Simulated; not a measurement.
# Single-point calculation of ZnO

- system: ZnO (Cm, 8 atoms in the cell)
- method: DFT LDA, scalar-relativistic, plane waves, PAW, PAW set soft_1, no spin polarisation

The structure derives from an entry of the Crystallography Open Database. Figures and captions count atoms from 1; the log counts them from 0 in places.

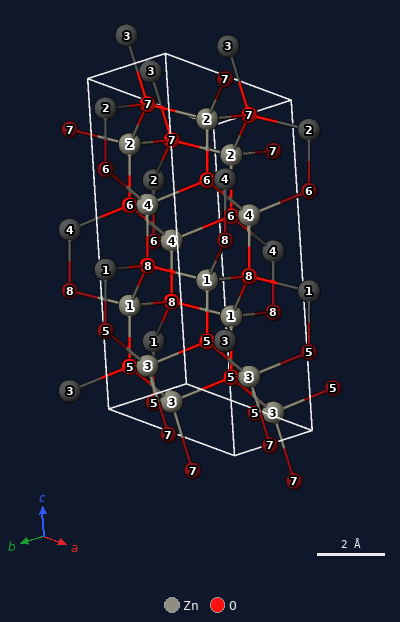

Figure 1. The structure (ball-and-stick view of the cell 2 times as large as that of the calculation, set on its symmetry axes, seen at an oblique angle; neighbours outside the cell are drawn fainter; atoms are numbered from 1 in the order of the input). Near neighbours in the crystal (not all of them lie inside the picture): Zn has 4 O at 1.94 to 2.16 Å; O has 4 Zn at 1.94 to 2.16 Å.

Results in brief

| quantity | value |
| --- | --- |
| outcome | converged |
| space group (tolerance 0.01 Å) | Cm (8) |
| electrons treated | 72 |
| free energy | −15207.6357 eV |
| Fermi energy | 7.835 eV |
| gap on the k-point mesh | 0.70 eV |
| pressure | −1.49 GPa |
| largest force (length of the vector) | 0.690 eV/Å |
| hardware | 2 threads of Arm Neoverse N1, 98 GiB of memory available, shared host |
| wall time | 2.1 min (CPU time 4.2 min) |
| peak memory | 0.75 GiB |

Notes

Warnings of the run: the PAW datasets were made with another functional; the k-point mesh lowers the symmetry that the run can use.

Input
```yaml
crystal:
  lattice:
    - [-1.5935890334, -2.7601771722, 0.0]
    - [1.5935890334, -2.7601771723, 0.0]
    - [0.7967945167, -3.220206701, 10.306385244]
  atoms:
    - { symbol: Zn, position: [0.4481914304, 0.120478576, 0.6554257088] }
    - { symbol: Zn, position: [0.6148580971, 0.5371452427, 0.1554257088] }
    - { symbol: Zn, position: [0.0315247637, -0.4211880907, 0.9054257088] }
    - { symbol: Zn, position: [0.1981914304, -0.004521424, 0.4054257088] }
    - { symbol: O, position: [0.3851252363, -0.0371869093, 0.8446242912] }
    - { symbol: O, position: [0.5517919029, 0.3794797573, 0.3446242912] }
    - { symbol: O, position: [0.3017919029, 0.2544797573, 0.0946242912] }
    - { symbol: O, position: [0.1351252363, -0.1621869093, 0.5946242912] }
basis:
  ecutwfc: 520.0
kpoints:
  mp_grid: { grid: [10, 10, 3] }
hamiltonian:
  xc: lda
  pseudopotentials: { kind: paw, paw: { folder: soft_1 } }
scf:
  occupations: { method: gaussian, width: 0.05 }
output:
  forces: true
  stress: true
  eigenvalues: true
  write_density: true
  write_potential: true
  elf: true
  volumetric_format: npy
```

Command:
```bash
dft run input.yaml --threads 2 --pin off --max-ram 4096MiB --backend cpu --events-out ev --progress --plain --runs-dir out
```

What the program printed
```
Warning: [file] the record states the generating functional pbe (its physics header spells it `PBE`), which answers neither for hamiltonian.xc's functional nor for the lda family's — results may be inconsistent (PPs are generated against a specific XC)
Warning: [file] the record states the generating functional pbe (its physics header spells it `PBE`), which answers neither for hamiltonian.xc's functional nor for the lda family's — results may be inconsistent (PPs are generated against a specific XC)
Warning: crystal.symmetry: narrowed to the stabiliser of the k-point mesh — unitary ops 2 → 1; excluded 1 operation that carries a point of the 10×10×3 mesh (shift [0, 0, 0]) off the mesh (the run samples exactly the mesh kpoints.mp_grid names, as under crystal.symmetry.detect: false, and its converged state has the mesh's symmetry, not the crystal's; ε∞, the Born charges and the force constants of a linear response (`dielectric:` by the response, `phonons.method: dfpt`) are averaged over those of the crystal's operations that the state keeps within a tolerance, where `mesh_tensors`, `unaveraged_element` or `gamma_mean_max_change_ev_ang2` stands beside them; a row that `dielectric.field_direction` solves alone is averaged likewise, with nothing beside; a Γ-centred mesh of equal divisions is mapped onto itself by every operation and keeps the whole group, as does a half-shifted one under kpoints.further_shifts: images)
Engine: dft, aarch64-unknown-linux-gnu
Pseudopotentials: kind: paw
Pseudopotential: Zn, paw, valence charge 12, recommended cutoff 420 eV (normal), [file]
Pseudopotential: O, paw, valence charge 6, recommended cutoff 420 eV (normal), [file]
Functional definition: SPW92
  exchange = slater_x
  correlation = pw_c
Crystal: 8 atoms, lattice volume = 90.667 Å³
Basis set: ecut = 520 eV, 2423 PW (Γ)
Bands: 44, of which v1, the nominal top of the filled ones, is band 36 counted from 1 (35 counted from 0)
Symmetry: 1 space group operations
k-points: 152 of 300 (time reversal used)
Non-local potential: Zn, projectors of the file, l = 0: 2, l = 1: 2, l = 2: 3, l = 3: 1
Non-local potential: O, projectors of the file, l = 0: 2, l = 1: 2, l = 2: 1
PAW form: soft (Blöchl's): semilocal exchange-correlation on the pseudo side does not see the compensation charge
PAW frozen core: Zn, regenerated for the run's functional, and the local potential with it (the file was generated under x = pbe(κ = 0.804, μ = 0.2195149727645171), c = pbe(β = 0.06672455060314922))
PAW frozen core: O, regenerated for the run's functional, and the local potential with it (the file was generated under x = pbe(κ = 0.804, μ = 0.2195149727645171), c = pbe(β = 0.06672455060314922))
PAW one-centre angular grid: Zn, 590 points (default); XC on 64 Gauss nodes
PAW one-centre angular grid: O, 110 points (default); XC on 64 Gauss nodes
Initial density: superposition of atomic densities (chi_scale 0.1, normalization cell, long waves kept (reshape's long-wave potential 0.00 eV rms))
Initial wavefunctions: pseudopotential atomic-orbital guess
Functional: x = slater, c = lda
SCF iter   1: F=—  HF=-15209.504433 eV  |F-HF|=—  |Δ(HF+E_count)|=         —  Δρ=1.11e-1  dr2=5.95e0  ethr=3.10e-3  ⟨swp⟩=7.0  Hψ=30661  notcnv=0  defer=5
preconditioner: auto → Resta (q_TF=auto, 2.625 Å⁻¹)  ε∞=6.5  [insulator: Δε(μ)=1.148 eV  Ē_g=14.046 eV  σ=0.050 eV  W_gap=1.00  n_scr=32 (ndim 8)  ℏωp=33.1 eV  f_vac=0.000  D(μ)=0.00/eV (n_scr^D=0)  ε∞_Penn≈6.5]
SCF iter   2: F=—  HF=-15207.879848 eV  |F-HF|=—  |Δ(HF+E_count)|=    1.62e0  Δρ=2.33e-2  dr2=3.61e-1  ethr=3.10e-3  ⟨swp⟩=3.0  Hψ=13962  notcnv=0  defer=558
SCF iter   3: F=—  HF=-15207.644324 eV  |F-HF|=—  |Δ(HF+E_count)|=   2.36e-1  Δρ=1.72e-2  dr2=2.36e-1  ethr=5.01e-4  ⟨swp⟩=2.0  Hψ=13430  notcnv=0  defer=556
SCF iter   4: F=—  HF=-15207.620620 eV  |F-HF|=—  |Δ(HF+E_count)|=   2.37e-2  Δρ=7.66e-3  dr2=3.26e-2  ethr=3.27e-4  ⟨swp⟩=2.6  Hψ=11774  notcnv=0  defer=556
SCF iter   5: F=—  HF=-15207.636530 eV  |F-HF|=—  |Δ(HF+E_count)|=   1.59e-2  Δρ=2.10e-3  dr2=5.00e-3  ethr=4.53e-5  ⟨swp⟩=2.0  Hψ=13172  notcnv=0  defer=556
SCF iter   6: F=—  HF=-15207.635631 eV  |F-HF|=—  |Δ(HF+E_count)|=   8.98e-4  Δρ=8.91e-4  dr2=5.16e-4  ethr=6.95e-6  ⟨swp⟩=2.1  Hψ=10669  notcnv=0  defer=556
SCF iter   7: F=—  HF=-15207.635787 eV  |F-HF|=—  |Δ(HF+E_count)|=   1.56e-4  Δρ=5.62e-4  dr2=1.67e-4  ethr=7.17e-7  ⟨swp⟩=2.0  Hψ=10996  notcnv=0  defer=556
SCF iter   8: F=—  HF=-15207.635693 eV  |F-HF|=—  |Δ(HF+E_count)|=   9.38e-5  Δρ=1.67e-4  dr2=1.85e-5  ethr=2.32e-7  ⟨swp⟩=2.0  Hψ=10996  notcnv=0  defer=556
SCF iter   9: F=—  HF=-15207.635695 eV  |F-HF|=—  |Δ(HF+E_count)|=   1.84e-6  Δρ=3.71e-5  dr2=2.23e-6  ethr=2.56e-8  ⟨swp⟩=2.0  Hψ=10562  notcnv=0  defer=556
SCF iter  10: F=—  HF=-15207.635694 eV  |F-HF|=—  |Δ(HF+E_count)|=   5.88e-7  Δρ=9.45e-6  dr2=2.04e-7  ethr=3.09e-9  ⟨swp⟩=2.1  Hψ=9864  notcnv=0  defer=556
SCF iter  11: F=-15207.635694 eV  HF=-15207.635694 eV  |F-HF|=3.72e-8  |Δ(HF+E_count)|=   3.35e-8  Δρ=5.77e-6  dr2=2.93e-8  ethr=1.39e-10  ⟨swp⟩=16.4  Hψ=53940  notcnv=0
SCF 1 converged in 11 iterations: F = -15207.635694 eV  dr2 = 2.93e-8
  greatest PAW one-centre occupation: 0.988 electrons in one spin orbital (limit 2), on the Zn atom at site 2 (counted from 0), in its partial waves of l = 2
```

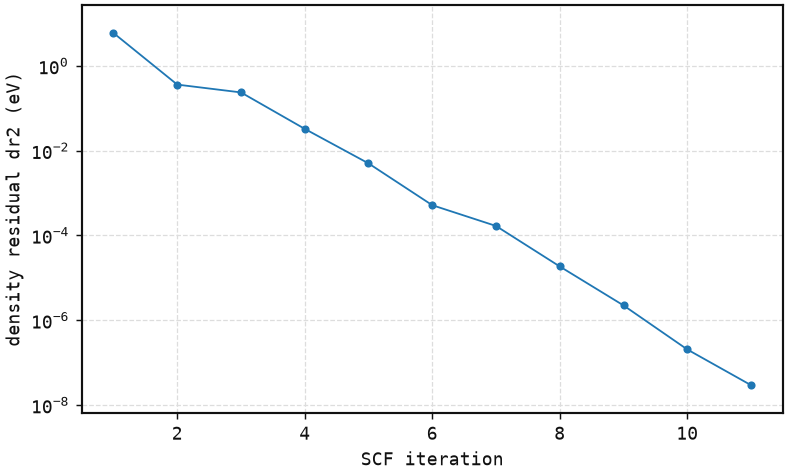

Figure 2. Convergence of the self-consistent field: density residual dr2 against the SCF iteration. The residual falls at every step.

```
SCF converged after 11 iterations
Free energy (F): -15207.635694 eV
Harris-Foulkes:  -15207.635694 eV  (|F-HF|=3.72e-8)
Internal energy: -15207.635694 eV  (E = F + TS)
E sigma→0 (E₀):  -15207.635694 eV
Fermi energy:    7.835203 eV
--- Per-component energies (eV) ---
  E_band       = 134.075143
  E_kinetic    = 1260.456844
  E_local      = -8710.871919  (includes V_loc(G=0)·N_el)
  E_nonlocal   = 3528.374697
  E_hartree    = 3252.706601
  E_xc         = -590.599498
  E_vxc        = -566.092754  (∫ρ·V_xc dr)
  E_paw        = -7918.024572  (= ΣΔE_a)
  E_vpaw       = -1883.203404  (= ΣTr[D̂ρ^β])
  E_aug_tail   = 0.001060  (compensation charges beyond the density's cutoff)
  E_ewald      = -6036.295167
  E_core_change = 6.616260  (= ΣΔE_core)
  E_smearing   = -0.000000  (= −TS)
  E_closure    = 0.000000  (closes the sum)
  Σ components = -15207.635694   (vs F -15207.635694, Δ=0.00e0)
--- Forces (eV/Å), atoms counted from 1 ---
  atom   1  Zn    -0.00723226    -0.00417861    -0.08696760
  atom   2  Zn     0.18326196     0.10580163     0.02222864
  atom   3  Zn    -0.35850710    -0.20699708     0.45617774
  atom   4  Zn     0.00334400     0.00192487    -0.09772400
  atom   5  O     -0.16388045    -0.09460186     0.11474884
  atom   6  O      0.00762781     0.00440631     0.08291164
  atom   7  O      0.33597444     0.19398299    -0.57101912
  atom   8  O     -0.00058861    -0.00033931     0.07964408
  max |Σ_I F_I| component: 1.06e-6 eV/Å
--- Stress (GPa, compression-positive) ---
       -2.064756      -1.123283       2.304446
       -1.123283      -0.767715       1.330237
        2.304446       1.330237      -1.624057
  P = ⅓ Tr σ = -1.4855 GPa (-14.855 kbar)
--- Band table (eV; the first three rows and the last of 152) ---
  k-point 0: bands = ["-10.7599", "-10.3830", "-10.2133", "-9.7476", "1.0595", "1.1823", "1.2804", "1.2868", "1.3941", "1.4537", "1.4623", "1.5342", "1.5940", "1.6235", "1.7255", "1.9388", "2.5126", "2.6010", "2.7775", "2.7922", "2.8907", "2.9090", "2.9911", "3.0004", "3.2813", "4.8807", "5.2212", "6.6367", "6.6447", "6.8788", "6.9526", "7.1654", "7.1705", "7.3826", "7.4394", "7.4870", "8.1834", "10.7873", "10.9631", "12.7584", "15.4074", "17.3846", "17.6616", "19.7958"]
  k-point 1: bands = ["-10.7260", "-10.4965", "-10.1015", "-9.7797", "1.0441", "1.2148", "1.2837", "1.2863", "1.3801", "1.4573", "1.4669", "1.4976", "1.5876", "1.6285", "1.7270", "1.9319", "2.5070", "2.6003", "2.7839", "2.7889", "2.8908", "2.9038", "2.9993", "2.9996", "3.5154", "4.2803", "5.8739", "6.6047", "6.6550", "6.7513", "6.9060", "6.9614", "7.1739", "7.2240", "7.4469", "7.4646", "8.8398", "9.8566", "11.7966", "12.4871", "15.6411", "16.4544", "18.9512", "19.7786"]
  k-point 2: bands = ["-10.6928", "-10.3460", "-10.1514", "-9.7158", "1.0633", "1.1377", "1.2720", "1.3267", "1.4254", "1.4633", "1.4977", "1.5659", "1.6018", "1.6662", "1.7267", "1.9780", "2.5131", "2.5936", "2.7716", "2.7898", "2.8865", "2.9074", "2.9970", "3.0326", "3.2913", "4.7798", "5.3216", "6.2795", "6.4747", "6.5706", "6.7633", "6.8007", "6.9674", "7.0779", "7.3229", "7.3662", "8.9579", "10.8990", "11.4587", "13.1805", "15.4001", "17.2316", "17.8597", "19.0128"]
  k-point 151: bands = ["-9.9764", "-9.8393", "-9.7126", "-9.3877", "0.8422", "0.9942", "1.1614", "1.4087", "1.6497", "1.7719", "1.9068", "2.0103", "2.0646", "2.1095", "2.1830", "2.4568", "2.6394", "2.7535", "2.8972", "2.9134", "3.0153", "3.0503", "3.0660", "3.1167", "3.2357", "3.5497", "3.6021", "3.6776", "4.6136", "5.1144", "5.4813", "5.7646", "5.9826", "6.0964", "6.3875", "6.5382", "12.4327", "13.0828", "13.3234", "14.1283", "15.2362", "15.7089", "16.1609", "16.7375"]
```

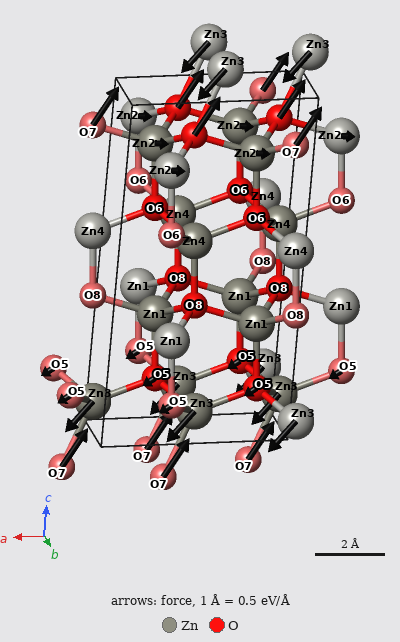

Figure 3. Forces on the atoms as black arrows (ball-and-stick view of the cell 2 times as large as that of the calculation, set on its symmetry axes, seen at an oblique angle; neighbours outside the cell are drawn fainter; atoms are numbered from 1 in the order of the input). The largest act on O7 (0.69 eV/Å); Zn3 (0.62 eV/Å); O5 (0.22 eV/Å); Zn2 (0.21 eV/Å). The geometry is not a stationary point of this energy.

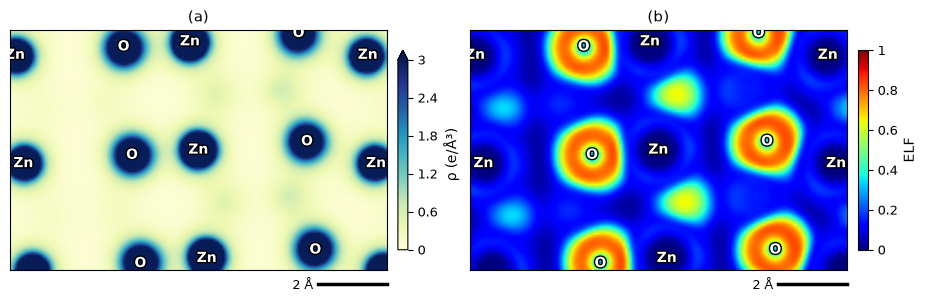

Figure 4. (a) valence charge density (pseudo); (b) ELF on the (110) plane of the conventional cell. Atoms in the plane: Zn and O. Zn–O (1.95 Å): ρ at the midpoint is about 0.64 e/Å³; the ELF is about 0.25 at the midpoint. Zn–O (2.16 Å): ρ is about 0.41 e/Å³ halfway; the ELF is about 0.20 at the midpoint. Away from the nuclei the density in this plane falls to 0.05 e/Å³ at its lowest. The fields are those of the smooth PAW valence density.

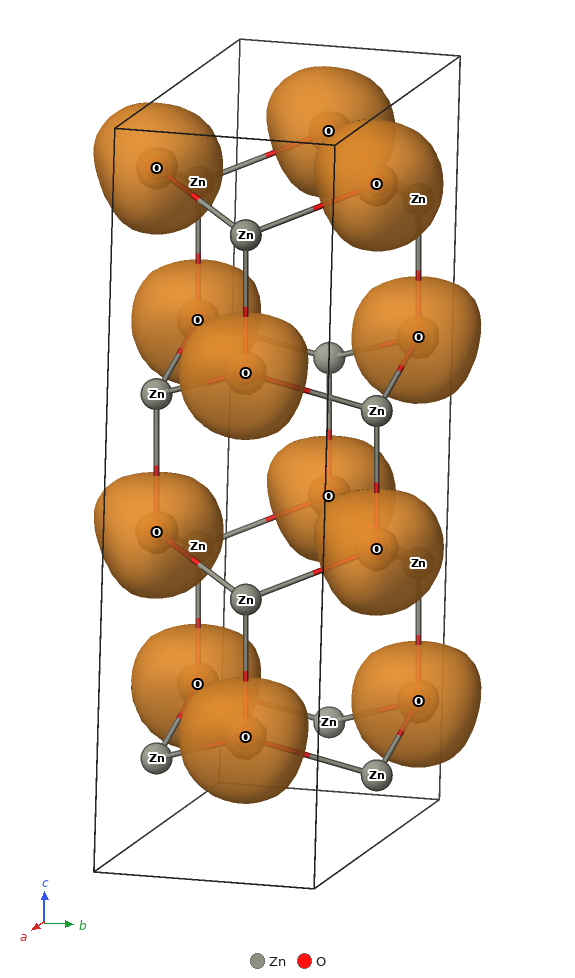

Figure 5. Isosurface of the electron localisation function at 0.6 (orange), seen slightly off an axis. Core shells and regions of very low density are left out. Sticks mark near contacts. The outline is the cell set on symmetry axes. Profiles from the grid: Zn–O (1.94 Å): the ELF is about 0.25 at the midpoint. Zn–O (2.16 Å): the ELF is about 0.20 at the midpoint.

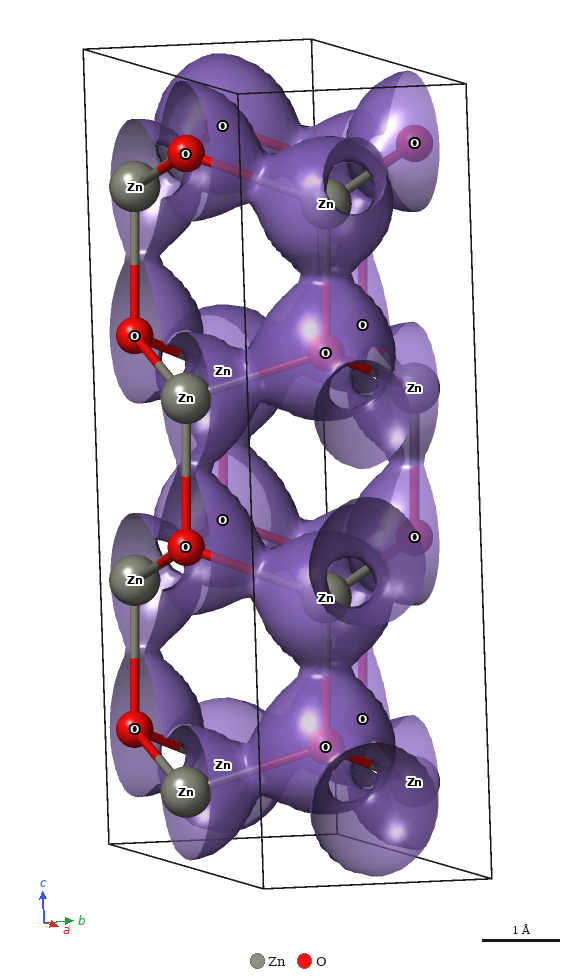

Figure 6. Isosurface of the valence charge density (pseudo) at 0.5 e/Å³ (purple), seen slightly off an axis. Sticks mark near contacts. The outline is the cell set on symmetry axes. At this value the density is joined into sheets; it holds about 85 % of the electrons treated as valence. It is pinched off along the Zn–O (2.16 Å) contacts. On the grid the lowest density along these lines, outside the cores, is 0.64 e/Å³ (Zn–O, 1.94 Å) and 0.41 e/Å³ (Zn–O, 2.16 Å).
